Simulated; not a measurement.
MoN2H2F2: molecular dynamics (part 1 of 3)

- system: MoN2H2F2, SMILES [NH]=[Mo](=[NH])([F])[F]
- method: RKS BLYP-d4/def2-SVP

The geometry comes from this level: PBE0-D4/def2-TZVP. Figures and captions count atoms from 1; the log counts them from 0 in places.

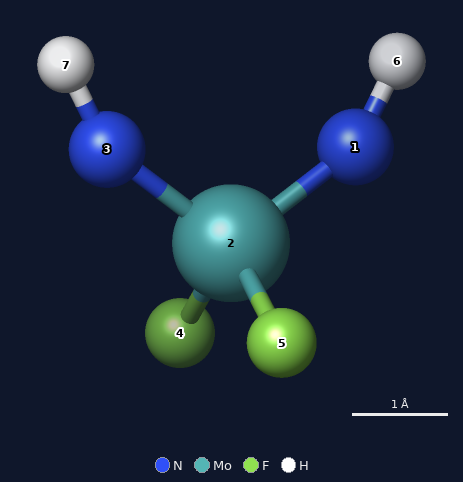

Fig. 1: The structure as given in the input (ball-and-stick view, seen at a tilt; atoms are numbered from 1 in the order of the input). Sticks mark near contacts. Bond lengths as drawn: F–Mo 1.86 Å, H–N 1.01 Å and Mo–N 1.71 Å.

Input
```yaml
crystal:
  periodic: [false, false, false]
  atoms:
    - {symbol: N, position_ang: [-1.082447, 0.555064, 0.789697]}
    - {symbol: Mo, position_ang: [-0.103522, 0.073371, -0.531724]}
    - {symbol: N, position_ang: [1.289229, -0.714475, 0.081556]}
    - {symbol: F, position_ang: [-1.060938, -1.145986, -1.552255]}
    - {symbol: F, position_ang: [0.441509, 1.597832, -1.439407]}
    - {symbol: H, position_ang: [-1.294196, 0.630564, 1.775795]}
    - {symbol: H, position_ang: [1.871666, -1.064368, 0.830740]}
basis:
  gaussian: {orbitals: def2-SVP}
hamiltonian: {xc: {name: BLYP}, dispersion: d4}
md: {timestep: 0.5 fs, n_steps: 50, ensemble: nvt_nose_hoover, temperature: 300, initial_velocities: maxwell_boltzmann, seed: 309}
```

Launch command:
```bash
dft run in.yaml --threads 4 --pin off --events-out ev --progress --plain --max-ram 10444MiB
```

The program's output
```
Functional definition: BLYP
  name "BLYP"
  cite "Becke, Phys. Rev. A 38, 3098 (1988) doi:10.1103/PhysRevA.38.3098"
  cite "Lee, Yang & Parr, Phys. Rev. B 37, 785 (1988) doi:10.1103/PhysRevB.37.785"
  parameter beta = 0.0042
  parameter a = 0.04918
  parameter b = 0.132
  parameter c = 0.2533
  parameter d = 0.349
  exchange = b88_x(beta = beta)
  correlation = lyp_c(a = a, b = b, c = c, d = d)
1059 factors; their error is unknown
mean field evaluation 1: about -10272.8803 eV, gradient 1.1e2 eV
mean field evaluation 2: about -9999.7288 eV, gradient 2.9e2 eV
mean field evaluation 4: about -10295.9271 eV, gradient 3.4e1 eV
mean field evaluation 8: about -10297.8703 eV, gradient 3.5e-1 eV
mean field evaluation 16: about -10297.8241 eV, gradient 1.1e-2 eV
mean field -10297.82410087 eV, -378.4380555909 hartree, gradient 2.3e-5 eV, S^2 0.000000; 0 other end points of the search recorded, 0 dependent functions left out
the calculation of the forces begins
reference -10297.82449656 eV, -378.4380701323 hartree; 24, 24 occupied and 73, 73 virtual orbitals, 1059 factors
md step     0: t =     0.00 fs  T =   300.0 K  F+E_penalty+E_count = -10298.19254711 eV  E_kin = 0.193890 eV  conserved = -10297.99865711 eV  (33 SCF iters)
these checks for a lower state are left out or cut short: starts, cluster_reference, orbital_swaps, neighbouring_geometries, increment
1059 factors; their error is unknown
mean field -10297.81329417 eV, -378.4376584520 hartree, gradient 2.4e-5 eV, S^2 0.000000; 0 other end points of the search recorded, 0 dependent functions left out
the calculation of the forces begins
reference -10297.81368987 eV, -378.4376729939 hartree; 24, 24 occupied and 73, 73 virtual orbitals, 1059 factors
md step     1: t =     0.50 fs  T =   284.3 K  F+E_penalty+E_count = -10298.18193690 eV  E_kin = 0.183744 eV  conserved = -10297.99819324 eV  (35 SCF iters, 5 dispersion substeps)
[... from here on the SCF iterations and repeated set-up lines of each step are left out, up to the last step ...]
md step     2: t =     1.00 fs  T =   264.2 K  F+E_penalty+E_count = -10298.16834150 eV  E_kin = 0.170769 eV  conserved = -10297.99757282 eV  (35 SCF iters, 5 dispersion substeps)
md step     3: t =     1.50 fs  T =   253.9 K  F+E_penalty+E_count = -10298.16127796 eV  E_kin = 0.164121 eV  conserved = -10297.99715865 eV  (35 SCF iters, 5 dispersion substeps)
md step     4: t =     2.00 fs  T =   262.7 K  F+E_penalty+E_count = -10298.16699318 eV  E_kin = 0.169761 eV  conserved = -10297.99723722 eV  (35 SCF iters, 5 dispersion substeps)
md step     5: t =     2.50 fs  T =   288.6 K  F+E_penalty+E_count = -10298.18427751 eV  E_kin = 0.186517 eV  conserved = -10297.99776944 eV  (35 SCF iters, 5 dispersion substeps)
md step     6: t =     3.00 fs  T =   319.7 K  F+E_penalty+E_count = -10298.20504694 eV  E_kin = 0.206644 eV  conserved = -10297.99841583 eV  (35 SCF iters, 5 dispersion substeps)
md step     7: t =     3.50 fs  T =   341.2 K  F+E_penalty+E_count = -10298.21933049 eV  E_kin = 0.220532 eV  conserved = -10297.99881597 eV  (35 SCF iters, 5 dispersion substeps)
md step     8: t =     4.00 fs  T =   343.3 K  F+E_penalty+E_count = -10298.22070466 eV  E_kin = 0.221904 eV  conserved = -10297.99882132 eV  (35 SCF iters, 5 dispersion substeps)
md step     9: t =     4.50 fs  T =   325.3 K  F+E_penalty+E_count = -10298.20871991 eV  E_kin = 0.210234 eV  conserved = -10297.99850881 eV  (35 SCF iters, 5 dispersion substeps)
md step    10: t =     5.00 fs  T =   293.8 K  F+E_penalty+E_count = -10298.18793047 eV  E_kin = 0.189895 eV  conserved = -10297.99805869 eV  (35 SCF iters, 5 dispersion substeps)
md step    11: t =     5.50 fs  T =   259.3 K  F+E_penalty+E_count = -10298.16520936 eV  E_kin = 0.167592 eV  conserved = -10297.99764159 eV  (35 SCF iters, 5 dispersion substeps)
md step    12: t =     6.00 fs  T =   231.6 K  F+E_penalty+E_count = -10298.14705986 eV  E_kin = 0.149714 eV  conserved = -10297.99737204 eV  (35 SCF iters, 5 dispersion substeps)
md step    13: t =     6.50 fs  T =   217.3 K  F+E_penalty+E_count = -10298.13774511 eV  E_kin = 0.140471 eV  conserved = -10297.99730269 eV  (35 SCF iters, 5 dispersion substeps)
md step    14: t =     7.00 fs  T =   218.1 K  F+E_penalty+E_count = -10298.13836628 eV  E_kin = 0.140960 eV  conserved = -10297.99744006 eV  (35 SCF iters, 5 dispersion substeps)
md step    15: t =     7.50 fs  T =   230.6 K  F+E_penalty+E_count = -10298.14673480 eV  E_kin = 0.149025 eV  conserved = -10297.99775125 eV  (35 SCF iters, 5 dispersion substeps)
md step    16: t =     8.00 fs  T =   247.3 K  F+E_penalty+E_count = -10298.15793528 eV  E_kin = 0.159824 eV  conserved = -10297.99816145 eV  (35 SCF iters, 5 dispersion substeps)
md step    17: t =     8.50 fs  T =   258.5 K  F+E_penalty+E_count = -10298.16558743 eV  E_kin = 0.167100 eV  conserved = -10297.99854979 eV  (35 SCF iters, 5 dispersion substeps)
md step    18: t =     9.00 fs  T =   255.5 K  F+E_penalty+E_count = -10298.16382607 eV  E_kin = 0.165141 eV  conserved = -10297.99875929 eV  (34 SCF iters, 5 dispersion substeps)
md step    19: t =     9.50 fs  T =   234.0 K  F+E_penalty+E_count = -10298.14976774 eV  E_kin = 0.151211 eV  conserved = -10297.99864476 eV  (35 SCF iters, 5 dispersion substeps)
md step    20: t =    10.00 fs  T =   197.4 K  F+E_penalty+E_count = -10298.12563874 eV  E_kin = 0.127566 eV  conserved = -10297.99817421 eV  (35 SCF iters, 5 dispersion substeps)
md step    21: t =    10.50 fs  T =   157.3 K  F+E_penalty+E_count = -10298.09905888 eV  E_kin = 0.101649 eV  conserved = -10297.99752403 eV  (35 SCF iters, 5 dispersion substeps)
md step    22: t =    11.00 fs  T =   128.8 K  F+E_penalty+E_count = -10298.08017143 eV  E_kin = 0.083250 eV  conserved = -10297.99704846 eV  (35 SCF iters, 5 dispersion substeps)
md step    23: t =    11.50 fs  T =   122.8 K  F+E_penalty+E_count = -10298.07626154 eV  E_kin = 0.079348 eV  conserved = -10297.99705347 eV  (35 SCF iters, 5 dispersion substeps)
md step    24: t =    12.00 fs  T =   139.0 K  F+E_penalty+E_count = -10298.08724775 eV  E_kin = 0.089868 eV  conserved = -10297.99753680 eV  (36 SCF iters, 5 dispersion substeps)
md step    25: t =    12.50 fs  T =   166.7 K  F+E_penalty+E_count = -10298.10571921 eV  E_kin = 0.107714 eV  conserved = -10297.99818357 eV  (35 SCF iters, 5 dispersion substeps)
md step    26: t =    13.00 fs  T =   190.6 K  F+E_penalty+E_count = -10298.12158544 eV  E_kin = 0.123167 eV  conserved = -10297.99862546 eV  (35 SCF iters, 5 dispersion substeps)
md step    27: t =    13.50 fs  T =   199.9 K  F+E_penalty+E_count = -10298.12763845 eV  E_kin = 0.129191 eV  conserved = -10297.99868769 eV  (35 SCF iters, 5 dispersion substeps)
md step    28: t =    14.00 fs  T =   192.2 K  F+E_penalty+E_count = -10298.12239688 eV  E_kin = 0.124249 eV  conserved = -10297.99842327 eV  (35 SCF iters, 5 dispersion substeps)
md step    29: t =    14.50 fs  T =   173.0 K  F+E_penalty+E_count = -10298.10952979 eV  E_kin = 0.111840 eV  conserved = -10297.99800011 eV  (35 SCF iters, 5 dispersion substeps)
md step    30: t =    15.00 fs  T =   151.8 K  F+E_penalty+E_count = -10298.09537859 eV  E_kin = 0.098134 eV  conserved = -10297.99758882 eV  (35 SCF iters, 5 dispersion substeps)
md step    31: t =    15.50 fs  T =   138.3 K  F+E_penalty+E_count = -10298.08629347 eV  E_kin = 0.089362 eV  conserved = -10297.99730721 eV  (35 SCF iters, 5 dispersion substeps)
md step    32: t =    16.00 fs  T =   139.1 K  F+E_penalty+E_count = -10298.08669740 eV  E_kin = 0.089891 eV  conserved = -10297.99721535 eV  (35 SCF iters, 5 dispersion substeps)
md step    33: t =    16.50 fs  T =   156.5 K  F+E_penalty+E_count = -10298.09805037 eV  E_kin = 0.101171 eV  conserved = -10297.99732700 eV  (36 SCF iters, 5 dispersion substeps)
md step    34: t =    17.00 fs  T =   187.9 K  F+E_penalty+E_count = -10298.11858924 eV  E_kin = 0.121466 eV  conserved = -10297.99761793 eV  (35 SCF iters, 5 dispersion substeps)
md step    35: t =    17.50 fs  T =   226.3 K  F+E_penalty+E_count = -10298.14372932 eV  E_kin = 0.146257 eV  conserved = -10297.99802583 eV  (35 SCF iters, 5 dispersion substeps)
md step    36: t =    18.00 fs  T =   262.0 K  F+E_penalty+E_count = -10298.16712219 eV  E_kin = 0.169304 eV  conserved = -10297.99844330 eV  (35 SCF iters, 5 dispersion substeps)
md step    37: t =    18.50 fs  T =   285.3 K  F+E_penalty+E_count = -10298.18241746 eV  E_kin = 0.184400 eV  conserved = -10297.99872400 eV  (35 SCF iters, 5 dispersion substeps)
md step    38: t =    19.00 fs  T =   290.4 K  F+E_penalty+E_count = -10298.18558279 eV  E_kin = 0.187657 eV  conserved = -10297.99871864 eV  (33 SCF iters, 5 dispersion substeps)
md step    39: t =    19.50 fs  T =   278.0 K  F+E_penalty+E_count = -10298.17713781 eV  E_kin = 0.179654 eV  conserved = -10297.99836171 eV  (35 SCF iters, 5 dispersion substeps)
md step    40: t =    20.00 fs  T =   257.1 K  F+E_penalty+E_count = -10298.16297137 eV  E_kin = 0.166158 eV  conserved = -10297.99777287 eV  (35 SCF iters, 5 dispersion substeps)
md step    41: t =    20.50 fs  T =   241.5 K  F+E_penalty+E_count = -10298.15231801 eV  E_kin = 0.156087 eV  conserved = -10297.99726744 eV  (35 SCF iters, 5 dispersion substeps)
md step    42: t =    21.00 fs  T =   242.7 K  F+E_penalty+E_count = -10298.15293635 eV  E_kin = 0.156874 eV  conserved = -10297.99717544 eV  (35 SCF iters, 5 dispersion substeps)
md step    43: t =    21.50 fs  T =   262.8 K  F+E_penalty+E_count = -10298.16621986 eV  E_kin = 0.169836 eV  conserved = -10297.99757745 eV  (35 SCF iters, 5 dispersion substeps)
md step    44: t =    22.00 fs  T =   292.6 K  F+E_penalty+E_count = -10298.18604223 eV  E_kin = 0.189104 eV  conserved = -10297.99822225 eV  (35 SCF iters, 5 dispersion substeps)
md step    45: t =    22.50 fs  T =   317.3 K  F+E_penalty+E_count = -10298.20245296 eV  E_kin = 0.205101 eV  conserved = -10297.99873598 eV  (36 SCF iters, 5 dispersion substeps)
md step    46: t =    23.00 fs  T =   324.7 K  F+E_penalty+E_count = -10298.20727958 eV  E_kin = 0.209879 eV  conserved = -10297.99888890 eV  (36 SCF iters, 5 dispersion substeps)
md step    47: t =    23.50 fs  T =   310.5 K  F+E_penalty+E_count = -10298.19774867 eV  E_kin = 0.200657 eV  conserved = -10297.99868283 eV  (36 SCF iters, 5 dispersion substeps)
md step    48: t =    24.00 fs  T =   278.7 K  F+E_penalty+E_count = -10298.17667498 eV  E_kin = 0.180094 eV  conserved = -10297.99826739 eV  (36 SCF iters, 5 dispersion substeps)
md step    49: t =    24.50 fs  T =   238.7 K  F+E_penalty+E_count = -10298.15030795 eV  E_kin = 0.154261 eV  conserved = -10297.99781786 eV  (36 SCF iters, 5 dispersion substeps)
these checks for a lower state are left out or cut short: starts, cluster_reference, orbital_swaps, neighbouring_geometries, increment
1059 factors; their error is unknown
mean field evaluation 416: about -10297.7689 eV, gradient 6.4e-5 eV
mean field -10297.76888813 eV, -378.4360265605 hartree, gradient 1.1e-5 eV, S^2 0.000000; 0 other end points of the search recorded, 0 dependent functions left out
the calculation of the forces begins
reference -10297.76928805 eV, -378.4360412573 hartree; 24, 24 occupied and 73, 73 virtual orbitals, 1059 factors
1059 factors; their error is unknown
mean field -10297.76888813 eV, -378.4360265605 hartree, gradient 1.9e-5 eV, S^2 0.000000; 1 other end points of the search recorded, 0 dependent functions left out
the calculation of the forces begins
reference -10297.76928805 eV, -378.4360412573 hartree; 24, 24 occupied and 73, 73 virtual orbitals, 1059 factors
md step    50: t =    25.00 fs  T =   201.1 K  F+E_penalty+E_count = -10298.12560897 eV  E_kin = 0.129984 eV  conserved = -10297.99746926 eV  (33 SCF iters, 5 dispersion substeps)
```

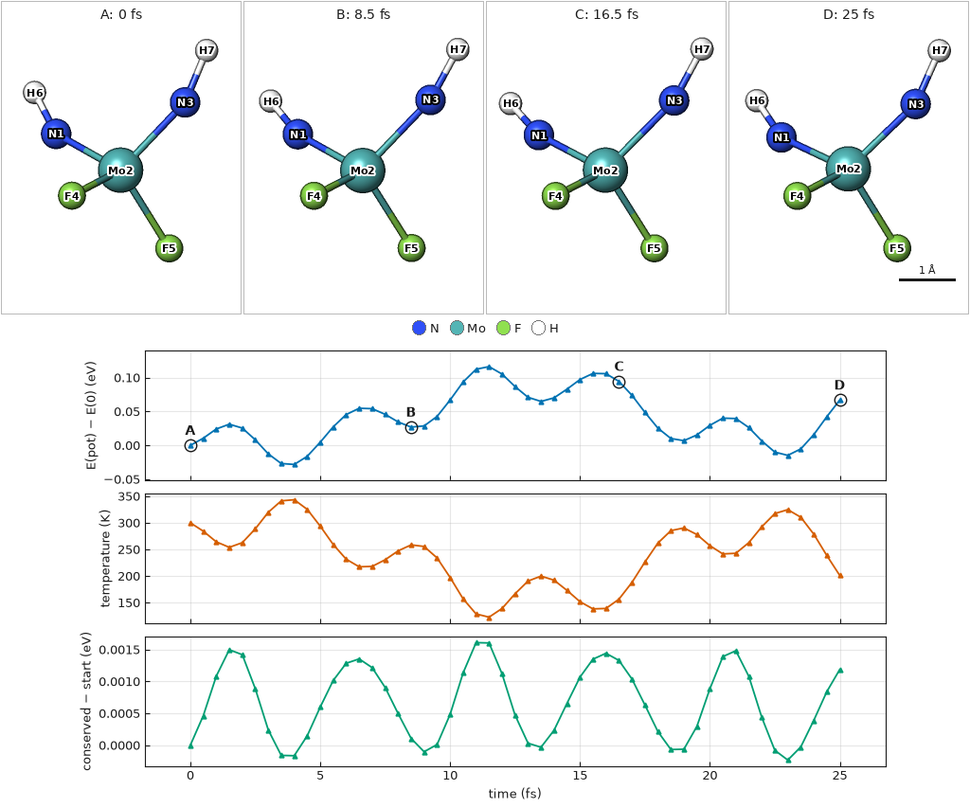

Fig. 2: Frames of the molecular dynamics (ball-and-stick, seen at an oblique angle) above the curves, on which the letters mark them. The trajectory kept here has 51 frames over 25 fs. The temperature starts at 300 K, ranges from 123 to 343 K and averages 231 K over the second half. The potential energy ends 0.067 eV above its first value. The conserved quantity stays within 0.0018 eV. After an unweighted best fit of the last frame on the first, the root-mean-square displacement is 0.11 Å, and H6 has moved furthest (0.19 Å).

```
Total energy: -10298.12600889 eV, -378.4491505063 hartree
Atom 0 at    -1.134837     0.629066     0.767199 Å, force    -0.084895     0.107502     1.722297 eV/Å
Atom 1 at    -0.095841     0.056126    -0.521671 Å, force    -1.874177     1.283398    -1.735787 eV/Å
Atom 2 at     1.336293    -0.710704     0.030208 Å, force     1.555373    -0.984940     1.607964 eV/Å
Atom 3 at    -1.101030    -1.184490    -1.575964 Å, force     0.464163     0.446785     0.466743 eV/Å
Atom 4 at     0.448537     1.652514    -1.410496 Å, force    -0.118359    -0.637784     0.213562 eV/Å
Atom 5 at    -1.416695     0.875868     1.775716 Å, force     0.457968    -0.466066    -1.600276 eV/Å
Atom 6 at     1.960230    -1.053824     0.801988 Å, force    -0.400075     0.251106    -0.674502 eV/Å
Dipole moment:     0.157628    -0.081361     0.657568 e Å
```

Trajectory as extended XYZ (Å, eV, eV/Å), 51 frames, from step=0 to step=50
```
7
Properties=species:S:1:pos:R:3:forces:R:3 step=0 time_fs=0.0 energy=-10298.19255 temperature=300.0
N    -1.0824    0.5551    0.7897   -0.7461   0.3805   0.6827
Mo   -0.1035    0.0734   -0.5317   -0.2715   0.2008  -1.2703
N     1.2892   -0.7145    0.0816    0.9307  -0.5173   0.1818
F    -1.0609   -1.1460   -1.5523   -0.3935  -0.5180  -0.3894
F     0.4415    1.5978   -1.4394    0.2372   0.6339  -0.3422
H    -1.2942    0.6306    1.7758   -0.2049   0.0848   0.6661
H     1.8717   -1.0644    0.8307    0.4482  -0.2647   0.4712
```

A run of the calculation behind this (7 atoms in its input) took 55 s (wall time) on 4 threads of Arm Neoverse V1. The host was shared, so the time is rough. The program was a development build.
